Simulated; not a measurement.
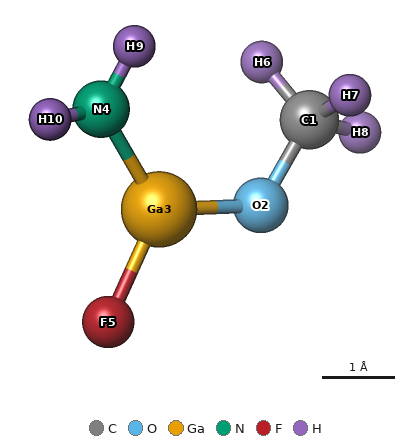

Fig. 1: The structure as given in the input (ball-and-stick view, seen at a tilt; atoms are numbered from 1 in the order of the input). Sticks mark near contacts. Bond lengths as drawn: C–H 1.09 to 1.10 Å, C–O 1.41 Å, F–Ga 1.74 Å, Ga–N 1.80 Å, Ga–O 1.77 Å and H–N 1.01 Å.

## Molecular dynamics of CH5FGaNO (part 1 of 2)

System: CH5FGaNO, SMILES C[O][Ga]([NH2])[F].
Method: RKS BLYP-d3bjatm/def2-SVP.

The geometry comes from this level: PBE0-D4/def2-TZVP. Figures and captions count atoms from 1; the log counts them from 0 in places.

The input
```yaml
crystal:
  periodic: [false, false, false]
  atoms:
    - {symbol: C, position_ang: [-0.155061, -0.789049, -1.546068]}
    - {symbol: O, position_ang: [-0.265784, -1.308353, -0.243011]}
    - {symbol: Ga, position_ang: [-0.063390, -0.289171, 1.188141]}
    - {symbol: N, position_ang: [0.209383, 1.492144, 1.201561]}
    - {symbol: F, position_ang: [-0.254518, -1.116887, 2.712339]}
    - {symbol: H, position_ang: [-0.758058, 0.115899, -1.696881]}
    - {symbol: H, position_ang: [0.884236, -0.554515, -1.809078]}
    - {symbol: H, position_ang: [-0.513518, -1.546839, -2.248163]}
    - {symbol: H, position_ang: [0.540352, 1.983202, 0.388879]}
    - {symbol: H, position_ang: [0.459359, 1.962368, 2.055183]}
basis:
  gaussian: {orbitals: def2-SVP}
hamiltonian: {xc: {name: BLYP}, dispersion: d3bjatm}
md: {timestep: 2 fs, n_steps: 50, ensemble: nvt_langevin, temperature: 1000, initial_velocities: maxwell_boltzmann, friction: 0.01, seed: 879}
```

Run on 4 threads of Arm Neoverse V2, 23 GiB of memory available, shared host.

Launched with:
```bash
dft run in.yaml --threads 4 --pin off --events-out ev --progress --plain --max-ram 10444MiB
```

The program's output
```
Functional definition: BLYP
  name "BLYP"
  cite "Becke, Phys. Rev. A 38, 3098 (1988) doi:10.1103/PhysRevA.38.3098"
  cite "Lee, Yang & Parr, Phys. Rev. B 37, 785 (1988) doi:10.1103/PhysRevB.37.785"
  parameter beta = 0.0042
  parameter a = 0.04918
  parameter b = 0.132
  parameter c = 0.2533
  parameter d = 0.349
  exchange = b88_x(beta = beta)
  correlation = lyp_c(a = a, b = b, c = c, d = d)
1266 factors; their error is unknown
mean field evaluation 1: about -59721.0877 eV, gradient 1.0e2 eV
mean field evaluation 2: about -59651.0182 eV, gradient 2.0e2 eV
mean field evaluation 4: about -59739.1291 eV, gradient 2.3e1 eV
mean field evaluation 8: about -59740.0550 eV, gradient 2.0e-1 eV
mean field evaluation 16: about -59739.9961 eV, gradient 7.8e-4 eV
mean field -59739.99612981 eV, -2195.4043645468 hartree, gradient 5.5e-5 eV, S^2 0.000000; 0 other end points of the search recorded, 0 dependent functions left out
the calculation of the forces begins
reference -59739.99646852 eV, -2195.4043769940 hartree; 33, 33 occupied and 80, 80 virtual orbitals, 1266 factors
md step     0: t =     0.00 fs  T =   900.0 K  F+E_penalty+E_count = -59740.33479343 eV  E_kin = 1.163340 eV  (28 SCF iters)
these checks for a lower state are left out or cut short: starts, cluster_reference, orbital_swaps, neighbouring_geometries, increment
1266 factors; their error is unknown
mean field -59739.57504434 eV, -2195.3888899411 hartree, gradient 1.5e-5 eV, S^2 0.000000; 0 other end points of the search recorded, 0 dependent functions left out
the calculation of the forces begins
reference -59739.57538392 eV, -2195.3889024204 hartree; 33, 33 occupied and 80, 80 virtual orbitals, 1266 factors
md step     1: t =     2.00 fs  T =   657.6 K  F+E_penalty+E_count = -59739.91533516 eV  E_kin = 0.849977 eV  (31 SCF iters, 5 dispersion substeps)
[... from here on the SCF iterations and repeated set-up lines of each step are left out, up to the last step ...]
md step     2: t =     4.00 fs  T =   726.0 K  F+E_penalty+E_count = -59740.08956288 eV  E_kin = 0.938456 eV  (31 SCF iters, 5 dispersion substeps)
md step     3: t =     6.00 fs  T =   602.6 K  F+E_penalty+E_count = -59739.84378749 eV  E_kin = 0.778868 eV  (31 SCF iters, 5 dispersion substeps)
md step     4: t =     8.00 fs  T =   521.2 K  F+E_penalty+E_count = -59739.72080660 eV  E_kin = 0.673667 eV  (32 SCF iters, 5 dispersion substeps)
md step     5: t =    10.00 fs  T =   600.1 K  F+E_penalty+E_count = -59740.08052441 eV  E_kin = 0.775718 eV  (33 SCF iters, 5 dispersion substeps)
md step     6: t =    12.00 fs  T =   505.8 K  F+E_penalty+E_count = -59739.85398233 eV  E_kin = 0.653788 eV  (32 SCF iters, 5 dispersion substeps)
md step     7: t =    14.00 fs  T =   532.2 K  F+E_penalty+E_count = -59739.97828767 eV  E_kin = 0.687884 eV  (30 SCF iters, 5 dispersion substeps)
md step     8: t =    16.00 fs  T =   438.2 K  F+E_penalty+E_count = -59739.89955875 eV  E_kin = 0.566355 eV  (31 SCF iters, 5 dispersion substeps)
md step     9: t =    18.00 fs  T =   378.6 K  F+E_penalty+E_count = -59739.82660878 eV  E_kin = 0.489329 eV  (32 SCF iters, 5 dispersion substeps)
md step    10: t =    20.00 fs  T =   438.6 K  F+E_penalty+E_count = -59739.93567564 eV  E_kin = 0.566955 eV  (31 SCF iters, 5 dispersion substeps)
md step    11: t =    22.00 fs  T =   635.7 K  F+E_penalty+E_count = -59740.10486476 eV  E_kin = 0.821691 eV  (30 SCF iters, 5 dispersion substeps)
md step    12: t =    24.00 fs  T =   674.3 K  F+E_penalty+E_count = -59740.08058587 eV  E_kin = 0.871642 eV  (30 SCF iters, 5 dispersion substeps)
md step    13: t =    26.00 fs  T =   702.4 K  F+E_penalty+E_count = -59740.06301274 eV  E_kin = 0.907945 eV  (31 SCF iters, 5 dispersion substeps)
md step    14: t =    28.00 fs  T =   567.9 K  F+E_penalty+E_count = -59739.89221320 eV  E_kin = 0.734122 eV  (31 SCF iters, 5 dispersion substeps)
md step    15: t =    30.00 fs  T =   556.4 K  F+E_penalty+E_count = -59739.77685087 eV  E_kin = 0.719173 eV  (31 SCF iters, 5 dispersion substeps)
md step    16: t =    32.00 fs  T =   678.3 K  F+E_penalty+E_count = -59739.92889595 eV  E_kin = 0.876818 eV  (32 SCF iters, 5 dispersion substeps)
md step    17: t =    34.00 fs  T =   621.0 K  F+E_penalty+E_count = -59739.84707888 eV  E_kin = 0.802742 eV  (30 SCF iters, 5 dispersion substeps)
md step    18: t =    36.00 fs  T =   674.0 K  F+E_penalty+E_count = -59739.87076270 eV  E_kin = 0.871177 eV  (29 SCF iters, 5 dispersion substeps)
md step    19: t =    38.00 fs  T =   525.4 K  F+E_penalty+E_count = -59739.76025711 eV  E_kin = 0.679170 eV  (32 SCF iters, 5 dispersion substeps)
md step    20: t =    40.00 fs  T =   491.3 K  F+E_penalty+E_count = -59739.65956568 eV  E_kin = 0.634997 eV  (32 SCF iters, 5 dispersion substeps)
md step    21: t =    42.00 fs  T =   551.9 K  F+E_penalty+E_count = -59739.86536105 eV  E_kin = 0.713341 eV  (33 SCF iters, 5 dispersion substeps)
md step    22: t =    44.00 fs  T =   569.1 K  F+E_penalty+E_count = -59739.97024827 eV  E_kin = 0.735662 eV  (31 SCF iters, 5 dispersion substeps)
md step    23: t =    46.00 fs  T =   613.0 K  F+E_penalty+E_count = -59740.06010076 eV  E_kin = 0.792428 eV  (31 SCF iters, 5 dispersion substeps)
md step    24: t =    48.00 fs  T =   666.4 K  F+E_penalty+E_count = -59740.03887390 eV  E_kin = 0.861439 eV  (31 SCF iters, 5 dispersion substeps)
md step    25: t =    50.00 fs  T =   485.0 K  F+E_penalty+E_count = -59739.91556739 eV  E_kin = 0.626848 eV  (31 SCF iters, 5 dispersion substeps)
md step    26: t =    52.00 fs  T =   603.9 K  F+E_penalty+E_count = -59740.01803354 eV  E_kin = 0.780585 eV  (31 SCF iters, 5 dispersion substeps)
md step    27: t =    54.00 fs  T =   479.3 K  F+E_penalty+E_count = -59739.82054247 eV  E_kin = 0.619526 eV  (31 SCF iters, 5 dispersion substeps)
md step    28: t =    56.00 fs  T =   536.2 K  F+E_penalty+E_count = -59739.84287719 eV  E_kin = 0.693049 eV  (30 SCF iters, 5 dispersion substeps)
md step    29: t =    58.00 fs  T =   445.1 K  F+E_penalty+E_count = -59739.58487106 eV  E_kin = 0.575335 eV  (31 SCF iters, 5 dispersion substeps)
md step    30: t =    60.00 fs  T =   455.0 K  F+E_penalty+E_count = -59739.53526296 eV  E_kin = 0.588076 eV  (33 SCF iters, 5 dispersion substeps)
md step    31: t =    62.00 fs  T =   536.3 K  F+E_penalty+E_count = -59739.63503566 eV  E_kin = 0.693237 eV  (32 SCF iters, 5 dispersion substeps)
md step    32: t =    64.00 fs  T =   667.2 K  F+E_penalty+E_count = -59739.66865731 eV  E_kin = 0.862360 eV  (31 SCF iters, 5 dispersion substeps)
md step    33: t =    66.00 fs  T =   742.3 K  F+E_penalty+E_count = -59739.78347411 eV  E_kin = 0.959434 eV  (31 SCF iters, 5 dispersion substeps)
md step    34: t =    68.00 fs  T =   674.9 K  F+E_penalty+E_count = -59739.86540951 eV  E_kin = 0.872348 eV  (31 SCF iters, 5 dispersion substeps)
md step    35: t =    70.00 fs  T =   698.4 K  F+E_penalty+E_count = -59739.91135412 eV  E_kin = 0.902811 eV  (33 SCF iters, 5 dispersion substeps)
md step    36: t =    72.00 fs  T =   673.4 K  F+E_penalty+E_count = -59739.76277739 eV  E_kin = 0.870374 eV  (33 SCF iters, 5 dispersion substeps)
md step    37: t =    74.00 fs  T =   721.7 K  F+E_penalty+E_count = -59739.95146621 eV  E_kin = 0.932901 eV  (31 SCF iters, 5 dispersion substeps)
md step    38: t =    76.00 fs  T =   617.3 K  F+E_penalty+E_count = -59739.64898919 eV  E_kin = 0.797926 eV  (32 SCF iters, 5 dispersion substeps)
md step    39: t =    78.00 fs  T =   778.1 K  F+E_penalty+E_count = -59739.87796208 eV  E_kin = 1.005723 eV  (32 SCF iters, 5 dispersion substeps)
md step    40: t =    80.00 fs  T =   710.4 K  F+E_penalty+E_count = -59739.85076564 eV  E_kin = 0.918211 eV  (32 SCF iters, 5 dispersion substeps)
md step    41: t =    82.00 fs  T =   657.4 K  F+E_penalty+E_count = -59739.74659435 eV  E_kin = 0.849717 eV  (31 SCF iters, 5 dispersion substeps)
md step    42: t =    84.00 fs  T =   739.7 K  F+E_penalty+E_count = -59739.91074223 eV  E_kin = 0.956118 eV  (32 SCF iters, 5 dispersion substeps)
md step    43: t =    86.00 fs  T =   597.6 K  F+E_penalty+E_count = -59739.76255615 eV  E_kin = 0.772521 eV  (32 SCF iters, 5 dispersion substeps)
md step    44: t =    88.00 fs  T =   705.7 K  F+E_penalty+E_count = -59739.81560555 eV  E_kin = 0.912216 eV  (32 SCF iters, 5 dispersion substeps)
md step    45: t =    90.00 fs  T =   713.5 K  F+E_penalty+E_count = -59739.76629035 eV  E_kin = 0.922265 eV  (32 SCF iters, 5 dispersion substeps)
md step    46: t =    92.00 fs  T =   789.3 K  F+E_penalty+E_count = -59739.83794627 eV  E_kin = 1.020296 eV  (32 SCF iters, 5 dispersion substeps)
md step    47: t =    94.00 fs  T =   751.3 K  F+E_penalty+E_count = -59739.71599643 eV  E_kin = 0.971113 eV  (32 SCF iters, 5 dispersion substeps)
md step    48: t =    96.00 fs  T =   857.2 K  F+E_penalty+E_count = -59739.78569131 eV  E_kin = 1.107988 eV  (31 SCF iters, 5 dispersion substeps)
md step    49: t =    98.00 fs  T =   740.2 K  F+E_penalty+E_count = -59739.62382794 eV  E_kin = 0.956775 eV  (31 SCF iters, 5 dispersion substeps)
these checks for a lower state are left out or cut short: starts, cluster_reference, orbital_swaps, neighbouring_geometries, increment
1266 factors; their error is unknown
mean field -59739.10057638 eV, -2195.3714535652 hartree, gradient 1.4e-5 eV, S^2 0.000000; 0 other end points of the search recorded, 0 dependent functions left out
the calculation of the forces begins
reference -59739.10090277 eV, -2195.3714655597 hartree; 33, 33 occupied and 80, 80 virtual orbitals, 1266 factors
1266 factors; their error is unknown
mean field evaluation 416: about -59739.0820 eV, gradient 6.2e0 eV
mean field -59739.10057638 eV, -2195.3714535652 hartree, gradient 1.5e-5 eV, S^2 0.000000; 1 other end points of the search recorded, 0 dependent functions left out
the calculation of the forces begins
reference -59739.10090277 eV, -2195.3714655597 hartree; 33, 33 occupied and 80, 80 virtual orbitals, 1266 factors
md step    50: t =   100.00 fs  T =   614.4 K  F+E_penalty+E_count = -59739.46659943 eV  E_kin = 0.794119 eV  (30 SCF iters, 5 dispersion substeps)
```

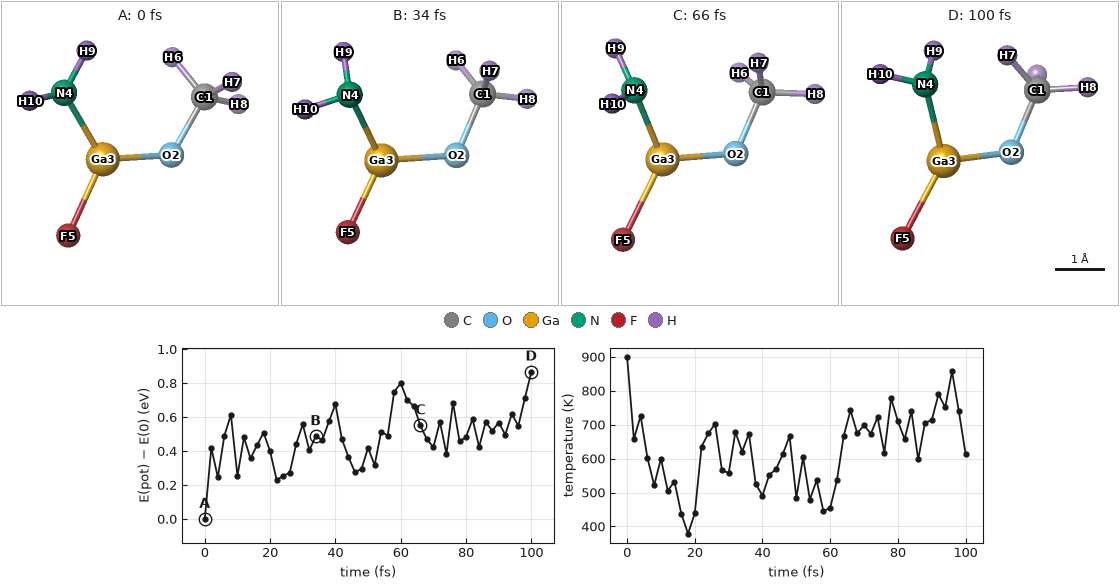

Fig. 2: Frames of the molecular dynamics (ball-and-stick, seen at a tilt) above the curves, on which the letters mark them. The trajectory kept here has 51 frames over 100 fs. The temperature starts at 900 K, ranges from 379 to 900 K and averages 653 K over the second half. The potential energy ends 0.868 eV above its first value. After an unweighted best fit of the last frame on the first, the root-mean-square displacement is 0.70 Å, and H7 has moved furthest (1.33 Å).

Run time: the run behind this (10 atoms in its input) took 49 s on 4 threads of Arm Neoverse V2. The machine was shared with other jobs. The program was a development build.
